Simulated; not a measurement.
# SiGeH₂ (singlet): one geometry, many settings at distance Si1–H3 = 3.317 Å

Aim: run SiGeH₂ (singlet) at one geometry under a spread of methods and options, and see what each costs and gives.

Program: an electronic-structure code, Gaussian basis. Level of theory: the settings change from run to run. These are calculated values, not measurements.

19 further runs of the same task are left out: 2 for a mislabelled method, 11 that didn't finish, 6 set aside as unsound or not needed.

### 1 The geometry

The geometry derives from a PBE0/def2-TZVP stationary point (not a proven minimum). One bond is set to the value named and the two fragments are kept rigid. No spin-orbit coupling is included. The filled d shell of Ge may be among the frozen orbitals whatever the setting's name suggests; the logs give the count.

4 atoms, charge 0, spin multiplicity 1.

Atoms are counted from 1 here; the program's logs count them from 0.

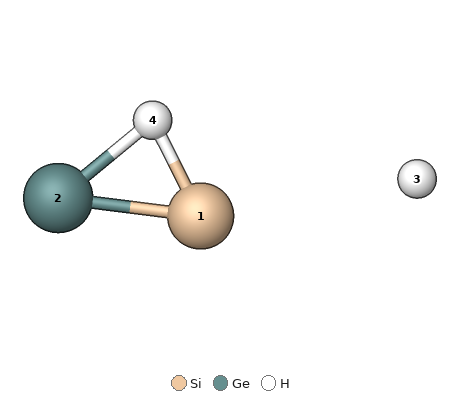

The structure; silicon light orange, germanium teal, hydrogen white; atoms are numbered from 1 in the order of the file.

### 2 CCSD(T) on RHF/def2-TZVP

The input, in.yaml:

```yaml
crystal:
  periodic: [false, false, false]
  atoms:
    - {symbol: Si, position_ang: [0.000000, 0.079152, 1.507626]}
    - {symbol: Ge, position_ang: [0.000000, -0.001867, -0.657480]}
    - {symbol: H, position_ang: [0.000000, -0.769387, 4.714255]}
    - {symbol: H, position_ang: [0.000000, -1.301556, 0.660032]}
basis:
  gaussian: {orbitals: def2-TZVP}
magnetization: {spin_polarized: false}
correlation: {method: ccsd_t, electrons: outside_noble_gas, diis_vectors: 2}
accuracy: high
scf: {lower_state_search: off}
```

On the command line:

```bash
$ dft run in.yaml --threads 1 --pin off --events-out ev --progress --plain --max-ram 2393MiB
```

Output, shortened:

```text
Functional definition: HF
  name "HF"
  cite "Fock, Z. Phys. 61, 126 (1930) doi:10.1007/BF01340294"
  parent pbe
[...]
1480 factors; integrals over basis functions are off by at most 4.8e-9 eV
[...]
mean field -64360.12555345 eV, -2365.1909892293 hartree, gradient 1.9e-8 eV, S^2 0.000000; 0 other end points of the search recorded, 0 dependent functions left out
19 core orbitals not correlated: weight in the atoms' cores, before any rotation towards them, 1.000 or more for the frozen orbitals, at most 0.000 for the correlated occupied ones
reference -64360.12555345 eV, -2365.1909892293 hartree; 5, 5 occupied and 73, 73 virtual orbitals, 1480 factors
second order -6.93427082 eV of doubles, -0.00000000 eV of singles
cycle   1  -6.92983044 eV  change    -1.3e0 eV  update   1.6e-1
[...]
cycle  43  -8.33411567 eV  change   3.5e-10 eV  update  6.7e-10
perturbative correction -1.00722300 eV, -0.0370147627 hartree
WARN: these amplitudes may be one of several solutions (largest doubles amplitude 0.58, level shift 3.65 eV)
Total energy: -64369.46689212 eV, -2365.5342770937 hartree
Checks for a lower state left out: stability, starts, cluster_reference, orbital_swaps, neighbouring_geometries, increment
```

It took 6.5 s on 1 thread of Arm Neoverse V1, shared host; peak memory 0.39 GiB.

From the report: correlation -9.3413 eV; T1 0.062; largest double amplitude 0.58. The report flags that the cluster equations may have other roots.

### 3 CCSD on RHF/cc-pVTZ

Changes to in.yaml since step 2:

```diff
@@ -8,6 +8,6 @@
 basis:
-  gaussian: {orbitals: def2-TZVP}
+  gaussian: {orbitals: cc-pVTZ}
 magnetization: {spin_polarized: false}
-correlation: {method: ccsd_t, electrons: outside_noble_gas, diis_vectors: 2}
-accuracy: high
-scf: {lower_state_search: off}
+correlation: {method: ccsd, electrons: outside_noble_gas}
+scf: {omitted_lower_state_checks: [cluster_reference]}
+output: {forces: true}
```

Same command.

Output, shortened:

```text
Functional definition: HF
  name "HF"
  cite "Fock, Z. Phys. 61, 126 (1930) doi:10.1007/BF01340294"
  parent pbe
[...]
640 factors; integrals over basis functions are off by at most 1.1e-3 eV
[...]
mean field -64361.32791864 eV, -2365.2351753350 hartree, gradient 3.0e-6 eV, S^2 0.000000; 5 other end points of the search recorded, 0 dependent functions left out; unrestricted orbitals would lower it
19 core orbitals not correlated: weight in the atoms' cores, before any rotation towards them, 1.000 or more for the frozen orbitals, at most 0.000 for the correlated occupied ones
reference -64361.32791864 eV, -2365.2351753350 hartree; 5, 5 occupied and 81, 81 virtual orbitals, 640 factors
second order -7.13523396 eV of doubles, -0.00000000 eV of singles
cycle   1  -7.09928851 eV  change    -1.3e0 eV  update   1.5e-1
[...]
cycle  23  -8.44569822 eV  change    8.2e-7 eV  update   2.1e-7
WARN: the results are in doubt because among natural orbitals full CI differs from the method by -0.136 eV
[...]
Total energy: -64369.77361686 eV, -2365.5455490198 hartree
Atom 0 at     0.000000     0.079152     1.507626 Å, force     0.000000     0.053300     1.533672 eV/Å
Atom 1 at     0.000000    -0.001867    -0.657480 Å, force    -0.000000    -0.180677    -0.749345 eV/Å
Atom 2 at     0.000000    -0.769387     4.714255 Å, force     0.000000     0.138790    -0.559466 eV/Å
Atom 3 at     0.000000    -1.301556     0.660032 Å, force    -0.000000    -0.011413    -0.224860 eV/Å
Dipole moment:    -0.000000     0.014765    -0.176303 e Å
In doubt: among natural orbitals full CI differs from the method by -0.136 eV
Checks for a lower state left out: cluster_reference
```

Wall time 17 s (1 thread of Arm Neoverse V1, shared host); peak memory 0.42 GiB.

From the report: correlation -8.4457 eV; T1 0.060; largest double amplitude 0.57. The program marks this result as in doubt; its last lines say why.

### 4 MP2 on UHF/def2-mTZVP

The input, in.yaml:

```yaml
crystal:
  periodic: [false, false, false]
  atoms:
    - {symbol: Si, position_ang: [0.000000, 0.079152, 1.507626]}
    - {symbol: Ge, position_ang: [0.000000, -0.001867, -0.657480]}
    - {symbol: H, position_ang: [0.000000, -0.769387, 4.714255]}
    - {symbol: H, position_ang: [0.000000, -1.301556, 0.660032]}
basis:
  gaussian: {orbitals: def2-mTZVP}
magnetization: {spin_polarized: true, initial_magnetization: 0}
correlation: {method: mp2, electrons: outside_noble_gas}
```

The command is unchanged.

Output, shortened:

```text
Functional definition: HF
  name "HF"
  cite "Fock, Z. Phys. 61, 126 (1930) doi:10.1007/BF01340294"
  parent pbe
[...]
593 factors; integrals over basis functions are off by at most 7.7e-4 eV
[...]
mean field -64362.67508769 eV, -2365.2846828845 hartree, gradient 2.4e-6 eV, S^2 1.033834; 21 other end points of the search recorded, 0 dependent functions left out
19 core orbitals not correlated: weight in the atoms' cores, before any rotation towards them, 1.000 or more for the frozen orbitals, at most 0.000 for the correlated occupied ones
reference -64362.67508769 eV, -2365.2846828845 hartree; 5, 5 occupied and 40, 40 virtual orbitals, 593 factors
second order -3.76781769 eV of doubles, -0.00000000 eV of singles
Total energy: -64366.44290538 eV, -2365.4231476309 hartree
```

Wall time 15 s (1 thread of Arm Neoverse V1, shared host).

From the report: ⟨S²⟩ of the determinant 1.034 (pure singlet: 0.00). The determinant is far from a pure spin state, so its energy mixes those of several spin states (harmless only where they are near-degenerate, as at dissociation).

### 5 BCCD(T)/def2-SVP

Changes to in.yaml since step 4:

```diff
@@ -8,4 +8,6 @@
 basis:
-  gaussian: {orbitals: def2-mTZVP}
-magnetization: {spin_polarized: true, initial_magnetization: 0}
-correlation: {method: mp2, electrons: outside_noble_gas}
+  gaussian: {orbitals: def2-SVP}
+magnetization: {spin_polarized: false}
+hamiltonian: {xc: {name: r2SCAN}}
+correlation: {method: bccd_t, electrons: valence}
+accuracy: high
```

Same command.

Output, shortened:

```text
Functional definition: r2SCAN
  name "r2SCAN"
  cite "Furness, Kaplan, Ning, Perdew & Sun, J. Phys. Chem. Lett. 11, 8208 (2020) doi:10.1021/acs.jpclett.0c02405"
  cite "Furness, Kaplan, Ning, Perdew & Sun, J. Phys. Chem. Lett. 11, 9248 (2020) doi:10.1021/acs.jpclett.0c03077"
  parent r2scan
[...]
1070 factors; integrals over basis functions are off by at most 4.3e-9 eV
[...]
mean field -64411.93375834 eV, -2367.0949056422 hartree, gradient 1.5e-8 eV, S^2 0.000000; 3 other end points of the search recorded, 0 dependent functions left out; unrestricted orbitals would lower it
[...]
unrestricted determinant -64353.15973216 eV, -2364.9350000187 hartree, S^2 1.0247
14 core orbitals not correlated: weight in the atoms' cores, before any rotation towards them, 1.000 or more for the frozen orbitals, at most 0.000 for the correlated occupied ones
reference -64349.39745856 eV, -2364.7967390138 hartree; 10, 10 occupied and 36, 36 virtual orbitals, 1070 factors
second order -10.86832375 eV of doubles, -0.54792456 eV of singles
cycle   1  -9.94706633 eV  change    -1.0e0 eV  update   1.5e-1
[...]
cycle  35  -11.59929511 eV  change  -2.5e-10 eV  update   1.1e-9
perturbative correction -1.02099909 eV, -0.0375210245 hartree
WARN: these amplitudes may be one of several solutions (largest doubles amplitude 0.59, level shift 6.09 eV)
Total energy: -64362.01775275 eV, -2365.2605262712 hartree
```

It took 23 s on 1 thread of Arm Neoverse V1, shared host.

From the report: correlation -12.6203 eV; largest double amplitude 0.59. The report flags that the cluster equations may have other roots.

### 6 CCSD on RHF/def2-SVP

Changes to in.yaml since step 5:

```diff
@@ -10,4 +10,2 @@
 magnetization: {spin_polarized: false}
-hamiltonian: {xc: {name: r2SCAN}}
-correlation: {method: bccd_t, electrons: valence}
-accuracy: high
+correlation: {method: ccsd, electrons: all, diis_vectors: 12}
```

Launched as before.

Output, shortened:

```text
Functional definition: HF
  name "HF"
  cite "Fock, Z. Phys. 61, 126 (1930) doi:10.1007/BF01340294"
  parent pbe
[...]
587 factors; integrals over basis functions are off by at most 1.0e-3 eV
[...]
mean field -64350.11365123 eV, -2364.8230586090 hartree, gradient 2.6e-6 eV, S^2 0.000000; 4 other end points of the search recorded, 0 dependent functions left out; unrestricted orbitals would lower it
determinant -64350.11365123 eV, -2364.8230586090 hartree, with singles and doubles -64362.17586982 eV, -2365.2663369664 hartree
determinant -64347.52389771 eV, -2364.7278869227 hartree, with singles and doubles -64357.99887193 eV, -2365.1128351251 hartree
determinant -64347.43960432 eV, -2364.7247891975 hartree, with singles and doubles -64360.39639797 eV, -2365.2009425818 hartree
[...]
unrestricted determinant -64353.15964391 eV, -2364.9349967756 hartree, S^2 1.0246
reference -64350.11365123 eV, -2364.8230586090 hartree; 24, 24 occupied and 36, 36 virtual orbitals, 587 factors
second order -11.07827730 eV of doubles, -0.00000000 eV of singles
cycle   1  -10.41292277 eV  change   -9.1e-1 eV  update   1.6e-1
[...]
cycle  15  -12.03032688 eV  change    3.7e-7 eV  update   1.5e-5
WARN: the results are in doubt because among natural orbitals full CI differs from the method by -0.151 eV
Total energy: -64362.14397811 eV, -2365.2651649673 hartree
In doubt: among natural orbitals full CI differs from the method by -0.151 eV
```

Run time: 20 s. Hardware: 1 thread of Arm Neoverse V1, shared host.

From the report: correlation -12.0303 eV; T1 0.024; largest double amplitude 0.59. The program marks this result as in doubt; its last lines say why.

### 7 CCSD(T) on RHF/def2-SVP

Changes to in.yaml since step 6:

```diff
@@ -10,2 +10,4 @@
 magnetization: {spin_polarized: false}
-correlation: {method: ccsd, electrons: all, diis_vectors: 12}
+hamiltonian: {pseudopotentials: {relativity: scalar}}
+correlation: {method: ccsd_t, electrons: outside_noble_gas}
+accuracy: high
```

Same command.

Output, shortened:

```text
Functional definition: HF
  name "HF"
  cite "Fock, Z. Phys. 61, 126 (1930) doi:10.1007/BF01340294"
  parent pbe
[...]
1068 factors; integrals over basis functions are off by at most 4.6e-9 eV
[...]
mean field -64831.25520821 eV, -2382.5046846985 hartree, gradient 9.4e-9 eV, S^2 0.000000; 6 other end points of the search recorded, 0 dependent functions left out; unrestricted orbitals would lower it
[...]
determinant -64831.25520821 eV, -2382.5046846985 hartree, with singles and doubles -64838.97860690 eV, -2382.7885143653 hartree
determinant -64828.71833458 eV, -2382.4114563123 hartree, with singles and doubles -64834.71375997 eV, -2382.6317841316 hartree
determinant -64828.58910334 eV, -2382.4067071520 hartree, with singles and doubles -64837.17890742 eV, -2382.7223766294 hartree
unrestricted determinant -64834.30720136 eV, -2382.6168433783 hartree, S^2 1.0168
19 core orbitals not correlated: weight in the atoms' cores, before any rotation towards them, 1.000 or more for the frozen orbitals, at most 0.000 for the correlated occupied ones
reference -64831.25520821 eV, -2382.5046846985 hartree; 5, 5 occupied and 36, 36 virtual orbitals, 1068 factors
second order -6.18665489 eV of doubles, -0.00000000 eV of singles
cycle   1  -6.16227645 eV  change    -1.4e0 eV  update   1.6e-1
[...]
cycle  32  -7.68361787 eV  change   1.3e-11 eV  update  3.3e-10
perturbative correction -0.84958033 eV, -0.0312215013 hartree
WARN: these amplitudes may be one of several solutions (largest doubles amplitude 0.60, level shift 4.20 eV)
Total energy: -64839.78840641 eV, -2382.8182739483 hartree
Relativity: scalar
```

Wall time 22 s (1 thread of Arm Neoverse V1, shared host).

From the report: correlation -8.5332 eV; T1 0.053; largest double amplitude 0.60. The report flags that the cluster equations may have other roots.

### 8 MP2 on UHF/cc-pVDZ

Changes to in.yaml since step 7:

```diff
@@ -8,6 +8,5 @@
 basis:
-  gaussian: {orbitals: def2-SVP}
-magnetization: {spin_polarized: false}
-hamiltonian: {pseudopotentials: {relativity: scalar}}
-correlation: {method: ccsd_t, electrons: outside_noble_gas}
+  gaussian: {orbitals: cc-pVDZ}
+magnetization: {spin_polarized: true, initial_magnetization: 0}
+correlation: {method: mp2, electrons: valence}
 accuracy: high
```

Same command.

Output, shortened:

```text
Functional definition: HF
  name "HF"
  cite "Fock, Z. Phys. 61, 126 (1930) doi:10.1007/BF01340294"
  parent pbe
[...]
1120 factors; integrals over basis functions are off by at most 4.5e-9 eV
[...]
mean field -64362.04749824 eV, -2365.2616193977 hartree, gradient 3.3e-8 eV, S^2 1.036905; 27 other end points of the search recorded, 0 dependent functions left out
14 core orbitals not correlated: weight in the atoms' cores, before any rotation towards them, 1.000 or more for the frozen orbitals, at most 0.000 for the correlated occupied ones
reference -64362.04749824 eV, -2365.2616193977 hartree; 10, 10 occupied and 31, 31 virtual orbitals, 1120 factors
second order -4.51308972 eV of doubles, -0.00000000 eV of singles
Total energy: -64366.56058796 eV, -2365.4274723859 hartree
```

Wall time 17 s (1 thread of Arm Neoverse V1, shared host).

From the report: ⟨S²⟩ of the determinant 1.037 (pure singlet: 0.00). The determinant is far from a pure spin state, so its energy mixes those of several spin states (harmless only where they are near-degenerate, as at dissociation).

### 9 CCSD on UHF/def2-SVP

Changes to in.yaml since step 8:

```diff
@@ -8,5 +8,6 @@
 basis:
-  gaussian: {orbitals: cc-pVDZ}
+  gaussian: {orbitals: def2-SVP}
 magnetization: {spin_polarized: true, initial_magnetization: 0}
-correlation: {method: mp2, electrons: valence}
+correlation: {method: ccsd, electrons: outside_noble_gas}
 accuracy: high
+scf: {omitted_lower_state_checks: [cluster_reference]}
```

The command is unchanged.

Output, shortened:

```text
Functional definition: HF
  name "HF"
  cite "Fock, Z. Phys. 61, 126 (1930) doi:10.1007/BF01340294"
  parent pbe
[...]
1070 factors; integrals over basis functions are off by at most 4.3e-9 eV
[...]
mean field -64353.15973231 eV, -2364.9350000239 hartree, gradient 2.7e-8 eV, S^2 1.024548; 26 other end points of the search recorded, 0 dependent functions left out
19 core orbitals not correlated: weight in the atoms' cores, before any rotation towards them, 1.000 or more for the frozen orbitals, at most 0.000 for the correlated occupied ones
reference -64353.15973231 eV, -2364.9350000239 hartree; 5, 5 occupied and 36, 36 virtual orbitals, 1070 factors
second order -4.03098855 eV of doubles, -0.00000000 eV of singles
cycle   1  -4.62656754 eV  change   -6.0e-1 eV  update   7.8e-2
[...]
cycle  57  -4.89793556 eV  change   4.8e-10 eV  update  5.9e-10
WARN: the results are in doubt because among natural orbitals full CI differs from the method by -0.229 eV
Total energy: -64358.05766786 eV, -2365.1149958357 hartree
In doubt: among natural orbitals full CI differs from the method by -0.229 eV
Checks for a lower state left out: cluster_reference
```

It took 23 s on 1 thread of Arm Neoverse V1, shared host.

From the report: ⟨S²⟩ of the determinant 1.025 (pure singlet: 0.00); correlation -4.8979 eV; T1 0.078; largest double amplitude 0.06. The determinant is far from a pure spin state, so its energy mixes those of several spin states (harmless only where they are near-degenerate, as at dissociation). Mind the lines of doubt at the end of the log.

### 10 CCSD on RHF/cc-pVDZ

The input, in.yaml:

```yaml
crystal:
  periodic: [false, false, false]
  atoms:
    - {symbol: Si, position_ang: [0.000000, 0.079152, 1.507626]}
    - {symbol: Ge, position_ang: [0.000000, -0.001867, -0.657480]}
    - {symbol: H, position_ang: [0.000000, -0.769387, 4.714255]}
    - {symbol: H, position_ang: [0.000000, -1.301556, 0.660032]}
basis:
  gaussian: {orbitals: cc-pVDZ}
magnetization: {spin_polarized: false}
correlation: {method: ccsd, electrons: all}
output: {forces: true}
```

Same command.

Output, shortened:

```text
Functional definition: HF
  name "HF"
  cite "Fock, Z. Phys. 61, 126 (1930) doi:10.1007/BF01340294"
  parent pbe
[...]
601 factors; integrals over basis functions are off by at most 1.3e-3 eV
[...]
mean field -64359.03520644 eV, -2365.1509197157 hartree, gradient 3.6e-6 eV, S^2 0.000000; 7 other end points of the search recorded, 0 dependent functions left out; unrestricted orbitals would lower it
[...]
determinant -64359.03520644 eV, -2365.1509197157 hartree, with singles and doubles -64367.59158372 eV, -2365.4653607810 hartree
determinant -64356.49306930 eV, -2365.0574978991 hartree, with singles and doubles -64363.11044872 eV, -2365.3006821073 hartree
determinant -64356.48930886 eV, -2365.0573597054 hartree, with singles and doubles -64363.19739463 eV, -2365.3038773104 hartree
determinant -64356.36736448 eV, -2365.0528783320 hartree, with singles and doubles -64365.77169950 eV, -2365.3984812695 hartree
unrestricted determinant -64362.04738518 eV, -2365.2616152429 hartree, S^2 1.0369
reference -64359.03520644 eV, -2365.1509197157 hartree; 24, 24 occupied and 31, 31 virtual orbitals, 601 factors
second order -7.10271829 eV of doubles, -0.00000000 eV of singles
cycle   1  -7.01656165 eV  change    -1.3e0 eV  update   1.6e-1
[...]
cycle  23  -8.51756405 eV  change    1.2e-6 eV  update   2.2e-7
WARN: the results are in doubt because among natural orbitals full CI differs from the method by -0.149 eV
[...]
Total energy: -64367.55277049 eV, -2365.4639344211 hartree
Atom 0 at     0.000000     0.079152     1.507626 Å, force     0.000000     0.164135     1.729820 eV/Å
Atom 1 at     0.000000    -0.001867    -0.657480 Å, force    -0.000000    -0.203217    -0.935067 eV/Å
Atom 2 at     0.000000    -0.769387     4.714255 Å, force     0.000000     0.123502    -0.498949 eV/Å
Atom 3 at     0.000000    -1.301556     0.660032 Å, force    -0.000000    -0.084420    -0.295803 eV/Å
Dipole moment:     0.000000    -0.001573    -0.152778 e Å
In doubt: among natural orbitals full CI differs from the method by -0.149 eV
```

Wall time 37 s (1 thread of Arm Neoverse V1, shared host).

From the report: correlation -8.5176 eV; T1 0.025; largest double amplitude 0.60. Mind the lines of doubt at the end of the log.

### 11 All runs side by side

 † marks a result that the program doubts.

```csv
level,correlated,functions,energy (eV),time
CCSD(T) on RHF/def2-TZVP †,outside noble gas,97,-64369.4669,6.5 s
CCSD on RHF/cc-pVTZ †,outside noble gas,105,-64369.7736,17 s
MP2 on UHF/def2-mTZVP,outside noble gas,64,-64366.4429,15 s
BCCD(T)/def2-SVP (on r2SCAN orbitals) †,valence,60,-64362.0178,23 s
CCSD on RHF/def2-SVP †,all,60,-64362.1440,20 s
CCSD(T) on RHF/def2-SVP (relativity set) †,outside noble gas,60,-64839.7884,22 s
MP2 on UHF/cc-pVDZ,valence,55,-64366.5606,17 s
CCSD on UHF/def2-SVP †,outside noble gas,60,-64358.0577,23 s
CCSD on RHF/cc-pVDZ †,all,55,-64367.5528,37 s
```

### 12 Results

| quantity | value |
| --- | --- |
| runs | 9 |
| quickest | CCSD(T) on RHF/def2-TZVP †, 6.5 s |
| slowest | CCSD on RHF/cc-pVDZ †, 37 s |

Total energies in different bases, with other cores or another treatment of relativity can't be set against each other. CCSD on RHF/cc-pVDZ † took 6 times as long as CCSD(T) on RHF/def2-TZVP †; the jobs differ in more than the method.
